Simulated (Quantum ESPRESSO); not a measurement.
**Carriers in SrZrO3**

Wanted: the gap, valleys, effective masses and constant-relaxation-time transport of SrZrO3.

Method: DFT PBEsol, scalar-relativistic, plane waves, GBRV ultrasoft pseudopotentials, in Quantum ESPRESSO 7.5.

### 1. The starting structure

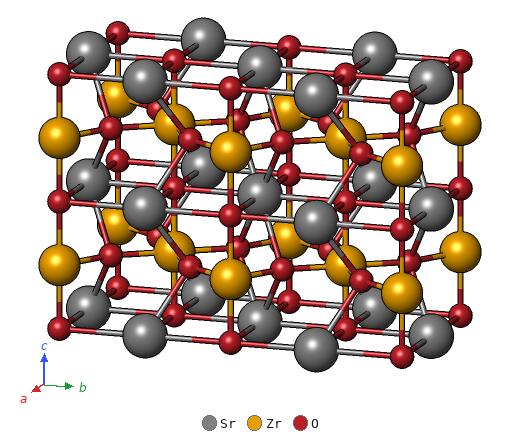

The cell as given, slightly off an axis (strontium grey, zirconium orange, oxygen red). 1×2×2 cells are drawn. Some periodic images of atoms are drawn too.

### 2. A first look on a coarse mesh

A cheap first run: it tells metal from semiconductor and sets the mesh and the occupations of what follows.

probe.in

```
 &control
    calculation='scf',
    prefix='x',
    outdir='./tmp',
    pseudo_dir='./pseudo',
    tprnfor=.true.,
    tstress=.true.,
    verbosity='high',
 /
 &system
    ibrav=0,
    nat=10,
    ntyp=3,
    ecutwfc=45.0,
    ecutrho=270.0,
    occupations='smearing',
    smearing='gaussian',
    degauss=0.01,
 /
 &electrons
    conv_thr=1.0d-07,
    mixing_beta=0.7,
    electron_maxstep=100,
 /
ATOMIC_SPECIES
 Sr     87.6200  Sr.upf
 Zr     91.2240  Zr.upf
 O      15.9990  O.upf
CELL_PARAMETERS angstrom
     5.782965880    0.000000000    0.000000000
     0.000000000    5.782965880    0.000000000
     0.000000000    0.000000000    4.185185490
ATOMIC_POSITIONS crystal
 Sr     0.000000000   0.500000000   0.000000000
 Sr     0.500000000   0.000000000   0.000000000
 Zr     0.500000000   0.500000000   0.500000000
 Zr     0.000000000   0.000000000   0.500000000
 O      0.500000000   0.500000000   0.000000000
 O      0.000000000   0.000000000   0.000000000
 O      0.804274650   0.695725350   0.500000000
 O      0.195725350   0.304274650   0.500000000
 O      0.304274650   0.804274650   0.500000000
 O      0.695725350   0.195725350   0.500000000
K_POINTS automatic
 4 4 4 0 0 0
```

The run is started by

```console
$ OMP_NUM_THREADS=1 mpirun -n 4 pw.x -nk 4 -in probe.in > probe.out
```

What it wrote:

```text
Program PWSCF v.7.5

     This program is part of the open-source Quantum ESPRESSO suite
     for quantum simulation of materials; please cite
         "P. Giannozzi et al., J. Phys.:Condens. Matter 21 395502 (2009);
         "P. Giannozzi et al., J. Phys.:Condens. Matter 29 465901 (2017);
         "P. Giannozzi et al., J. Chem. Phys. 152 154105 (2020);
     in publications or presentations arising from this work. More details at

     Message from routine setup:
     using ibrav=0 with symmetry is DISCOURAGED, use correct ibrav instead

     G-vector sticks info
     --------------------
     sticks:   dense  smooth     PW     G-vecs:    dense   smooth      PW
     Sum        2561    1709    505                70825    38469    6139

     Using Slab Decomposition

     bravais-lattice index     =            0
     lattice parameter (alat)  =      10.9282  a.u.
     unit-cell volume          =     944.5231 (a.u.)^3
     number of atoms/cell      =           10
     number of atomic types    =            3
     number of electrons       =        80.00
     number of Kohn-Sham states=           48
     kinetic-energy cutoff     =      45.0000  Ry
     charge density cutoff     =     270.0000  Ry
     scf convergence threshold =      1.0E-07
     mixing beta               =       0.7000
     number of iterations used =            8  plain     mixing
     Exchange-correlation= SLA  PW   PSX  PSC
                           (   1   4  10   8   0   0   0)

     celldm(1)=  10.928222  celldm(2)=   0.000000  celldm(3)=   0.000000
     celldm(4)=   0.000000  celldm(5)=   0.000000  celldm(6)=   0.000000

     crystal axes: (cart. coord. in units of alat)
               a(1) = (   1.000000   0.000000   0.000000 )
               a(2) = (   0.000000   1.000000   0.000000 )
               a(3) = (   0.000000   0.000000   0.723709 )

     reciprocal axes: (cart. coord. in units 2 pi/alat)
               b(1) = (  1.000000  0.000000  0.000000 )
               b(2) = (  0.000000  1.000000  0.000000 )
               b(3) = (  0.000000  0.000000  1.381771 )

     PseudoPot. # 1 for Sr read from file:
     ./pseudo/Sr.upf
     Pseudo is Ultrasoft + core correction, Zval = 10.0
     Using radial grid of  883 points,  6 beta functions with:
                l(1) =   0
                l(2) =   0
                l(3) =   1
                l(4) =   1
                l(5) =   2
                l(6) =   2
     Q(r) pseudized with  6 coefficients,  rinner =    1.400   1.400   1.400
                                                       1.400   1.400

     PseudoPot. # 2 for Zr read from file:
     ./pseudo/Zr.upf
     Pseudo is Ultrasoft + core correction, Zval = 12.0
     Using radial grid of  887 points,  6 beta functions with:
                l(1) =   0
                l(2) =   0
                l(3) =   1
                l(4) =   1
                l(5) =   2
                l(6) =   2
     Q(r) pseudized with  6 coefficients,  rinner =    1.200   1.200   1.200
                                                       1.200   1.200

     PseudoPot. # 3 for O  read from file:
     ./pseudo/O.upf
     Pseudo is Ultrasoft + core correction, Zval =  6.0
     Using radial grid of  737 points,  5 beta functions with:
                l(1) =   0
                l(2) =   0
                l(3) =   1
                l(4) =   1
                l(5) =   2
     Q(r) pseudized with  8 coefficients,  rinner =    0.900   0.900   0.900
                                                       0.900   0.900

     atomic species   valence    mass     pseudopotential
     Sr               10.00    87.62000     Sr( 1.00)
     Zr               12.00    91.22400     Zr( 1.00)
     O                 6.00    15.99900     O ( 1.00)

     16 Sym. Ops., with inversion, found ( 8 have fractional translation)

                                    s                        frac. trans.

      isym =  1     identity

 cryst.   s( 1) = (     1          0          0      )
                  (     0          1          0      )
                  (     0          0          1      )

 cart.    s( 1) = (  1.0000000  0.0000000  0.0000000 )
                  (  0.0000000  1.0000000  0.0000000 )
                  (  0.0000000  0.0000000  1.0000000 )

      isym =  2     180 deg rotation - cart. axis [0,0,1]

 cryst.   s( 2) = (    -1          0          0      )
                  (     0         -1          0      )
                  (     0          0          1      )

 cart.    s( 2) = ( -1.0000000  0.0000000  0.0000000 )
                  (  0.0000000 -1.0000000  0.0000000 )
                  (  0.0000000  0.0000000  1.0000000 )

      isym =  3     180 deg rotation - cart. axis [0,1,0]

 cryst.   s( 3) = (    -1          0          0      )    f =(  0.5000000 )
                  (     0          1          0      )       (  0.5000000 )
                  (     0          0         -1      )       (  0.0000000 )

 cart.    s( 3) = ( -1.0000000  0.0000000  0.0000000 )    f =(  0.5000000 )
                  (  0.0000000  1.0000000  0.0000000 )       (  0.5000000 )
                  (  0.0000000  0.0000000 -1.0000000 )       (  0.0000000 )

      isym =  4     180 deg rotation - cart. axis [1,0,0]

 cryst.   s( 4) = (     1          0          0      )    f =( -0.5000000 )
                  (     0         -1          0      )       (  0.5000000 )
                  (     0          0         -1      )       (  0.0000000 )

 cart.    s( 4) = (  1.0000000  0.0000000  0.0000000 )    f =( -0.5000000 )
                  (  0.0000000 -1.0000000  0.0000000 )       (  0.5000000 )
                  (  0.0000000  0.0000000 -1.0000000 )       (  0.0000000 )

      isym =  5     180 deg rotation - cart. axis [1,1,0]

 cryst.   s( 5) = (     0          1          0      )    f =( -0.5000000 )
                  (     1          0          0      )       (  0.5000000 )
                  (     0          0         -1      )       (  0.0000000 )

 cart.    s( 5) = (  0.0000000  1.0000000  0.0000000 )    f =( -0.5000000 )
                  (  1.0000000  0.0000000  0.0000000 )       (  0.5000000 )
                  (  0.0000000  0.0000000 -1.0000000 )       (  0.0000000 )

      isym =  6     180 deg rotation - cart. axis [1,-1,0]

 cryst.   s( 6) = (     0         -1          0      )    f =(  0.5000000 )
                  (    -1          0          0      )       (  0.5000000 )
                  (     0          0         -1      )       (  0.0000000 )

 cart.    s( 6) = (  0.0000000 -1.0000000  0.0000000 )    f =(  0.5000000 )
[...]
k = 0.0000-0.5000 0.0000 (  4808 PWs)   bands (ev):

[...]
occupation numbers
[...]
k = 0.0000-0.5000 0.3454 (  4816 PWs)   bands (ev):

[...]
occupation numbers
[...]
k = 0.0000-0.5000-0.6909 (  4808 PWs)   bands (ev):

[...]
occupation numbers
[...]
k = 0.2500 0.2500 0.0000 (  4827 PWs)   bands (ev):

[...]
occupation numbers
[...]
k = 0.2500 0.2500 0.3454 (  4809 PWs)   bands (ev):

[...]
occupation numbers
[...]
k = 0.2500 0.2500-0.6909 (  4802 PWs)   bands (ev):

[...]
occupation numbers
[...]
k = 0.2500-0.5000 0.0000 (  4834 PWs)   bands (ev):

[...]
occupation numbers
[...]
k = 0.2500-0.5000 0.3454 (  4826 PWs)   bands (ev):

[...]
occupation numbers
[...]
k = 0.2500-0.5000-0.6909 (  4776 PWs)   bands (ev):

[...]
occupation numbers
[...]
k =-0.5000-0.5000 0.0000 (  4816 PWs)   bands (ev):

[...]
occupation numbers
[...]
k =-0.5000-0.5000 0.3454 (  4812 PWs)   bands (ev):

[...]
occupation numbers
[...]
k =-0.5000-0.5000-0.6909 (  4816 PWs)   bands (ev):

[...]
7.7653   7.7653   7.8778   7.8778   8.3443   8.3443   8.8566   8.8566
    14.4679  14.4679  14.8249  14.8249  15.5449  15.5449  16.1455  16.1455

     occupation numbers
     1.0000   1.0000   1.0000   1.0000   1.0000   1.0000   1.0000   1.0000
     1.0000   1.0000   1.0000   1.0000   1.0000   1.0000   1.0000   1.0000
     1.0000   1.0000   1.0000   1.0000   1.0000   1.0000   1.0000   1.0000
     1.0000   1.0000   1.0000   1.0000   1.0000   1.0000   1.0000   1.0000
     1.0000   1.0000   1.0000   1.0000   1.0000   1.0000   1.0000   1.0000
     0.0000   0.0000   0.0000   0.0000   0.0000   0.0000   0.0000   0.0000

     the Fermi energy is    10.4852 ev

!    total energy              =    -533.33663176 Ry
     estimated scf accuracy    <       0.00000002 Ry
     smearing contrib. (-TS)   =      -0.00000000 Ry
     internal energy E=F+TS    =    -533.33663176 Ry

     The total energy is F=E-TS. E is the sum of the following terms:
     one-electron contribution =    -113.40250073 Ry
     hartree contribution      =     100.84633537 Ry
     xc contribution           =    -115.35450459 Ry
     ewald contribution        =    -405.42596181 Ry

     convergence has been achieved in  10 iterations

     negative rho (up, down):  2.643E-01 0.000E+00

     Forces acting on atoms (cartesian axes, Ry/au):

     atom    1 type  1   force =     0.00000000    0.00000000    0.00000000
     atom    2 type  1   force =     0.00000000    0.00000000    0.00000000
     atom    3 type  2   force =     0.00000000    0.00000000    0.00000000
     atom    4 type  2   force =     0.00000000    0.00000000    0.00000000
     atom    5 type  3   force =     0.00000000    0.00000000    0.00000000
     atom    6 type  3   force =     0.00000000    0.00000000    0.00000000
     atom    7 type  3   force =     0.00150739   -0.00150739    0.00000000
     atom    8 type  3   force =    -0.00150739    0.00150739    0.00000000
     atom    9 type  3   force =     0.00150739    0.00150739    0.00000000
     atom   10 type  3   force =    -0.00150739   -0.00150739    0.00000000
     The non-local contrib.  to forces
     atom    1 type  1   force =     0.00000000    0.00000000    0.00000000
     atom    2 type  1   force =     0.00000000    0.00000000    0.00000000
     atom    3 type  2   force =     0.00000000    0.00000000   -0.00000000
     atom    4 type  2   force =     0.00000000    0.00000000    0.00000000
     atom    5 type  3   force =     0.00000000    0.00000000   -0.00000000
     atom    6 type  3   force =     0.00000000    0.00000000    0.00000000
[...]
The ionic contribution  to forces
[...]
The local contribution  to forces
[...]
The core correction contribution to forces
[...]
The Hubbard contrib.    to forces
[...]
The SCF correction term to forces
[...]
atom    3 type  2   force =     0.00000000   -0.00000000    0.00000000
     atom    4 type  2   force =     0.00000000    0.00000000    0.00000000
     atom    5 type  3   force =     0.00000000    0.00000000   -0.00000000
     atom    6 type  3   force =     0.00000000    0.00000000   -0.00000000
     atom    7 type  3   force =    -0.00000369    0.00000369   -0.00000000
     atom    8 type  3   force =     0.00000369   -0.00000369   -0.00000000
     atom    9 type  3   force =    -0.00000369   -0.00000369   -0.00000000
     atom   10 type  3   force =     0.00000369    0.00000369   -0.00000000

     Total force =     0.004264     Total SCF correction =     0.000010

     Computing stress (Cartesian axis) and pressure

     negative rho (up, down):  2.643E-01 0.000E+00
          total   stress  (Ry/bohr**3)                   (kbar)     P=      -25.18
  -0.00016343   0.00000000   0.00000000          -24.04        0.00        0.00
   0.00000000  -0.00016343   0.00000000            0.00      -24.04        0.00
   0.00000000   0.00000000  -0.00018660            0.00        0.00      -27.45

     kinetic stress (kbar)  19271.59      0.00      0.00
                                0.00  19271.59      0.00
                                0.00      0.00  19298.22

     local   stress (kbar)  -7605.25     -0.00      0.00
                               -0.00  -7605.25      0.00
                                0.00      0.00  -8467.32

     nonloc. stress (kbar)   9329.28      0.00      0.00
                                0.00   9329.28      0.00
                                0.00      0.00   9315.96

     hartree stress (kbar)   5200.35      0.00     -0.00
                                0.00   5200.35     -0.00
                               -0.00     -0.00   5305.64

     exc-cor stress (kbar)    398.74      0.00     -0.00
                                0.00    398.74     -0.00
                               -0.00     -0.00    401.00

     corecor stress (kbar)  -5325.07     -0.00     -0.00
                               -0.00  -5325.07     -0.00
                               -0.00     -0.00  -5325.11

     ewald   stress (kbar) -21293.69     -0.00     -0.00
                               -0.00 -21293.69     -0.00
                               -0.00     -0.00 -20555.84

     hubbard stress (kbar)      0.00      0.00      0.00
                                0.00      0.00      0.00
                                0.00      0.00      0.00

     DFT-D   stress (kbar)      0.00      0.00      0.00
[...]
XDM     stress (kbar)      0.00      0.00      0.00
[...]
dft-nl  stress (kbar)      0.00      0.00      0.00
                                0.00      0.00      0.00
                                0.00      0.00      0.00

     TS-vdW  stress (kbar)      0.00      0.00      0.00
                                0.00      0.00      0.00
                                0.00      0.00      0.00

     MDB     stress (kbar)      0.00      0.00      0.00
                                0.00      0.00      0.00
                                0.00      0.00      0.00

     3D-RISM stress (kbar)      0.00      0.00      0.00
                                0.00      0.00      0.00
                                0.00      0.00      0.00

     Writing all to output data dir ./tmp/x.save/ :
     XML data file, charge density, pseudopotentials, collected wavefunctions

   JOB DONE.
```

Run time: 35 s. Hardware: 4 MPI ranks of Arm Neoverse V1, shared host; peak memory 0.19 GiB; 2.3 min of CPU time.

A gap read on the k-mesh alone can miss the band edges.

This step gave:

* free energy: -7256.4145 eV
* energy per atom: -725.6415 eV
* volume per atom: 14.00 Å³
* pressure: -2.518 GPa
* gap on the ground-state mesh: 3.235 eV

The cell starts stretched (-2.5 GPa), and the mesh shows a gap of 3.23 eV.

(Continued in part 2 of 7.)

[Launcher and loader lines and one remark on files are left out of these logs.]

[Logs are printed without paths, hosts, clocks, repeated set-up lines and the standing remarks that a program may print on its own settings, such as how far it seeks lower states.]

[Hosts, paths, dates, database ids (printed as entryN), source tags and the programs' standing remarks are cut or masked in the printed files.]
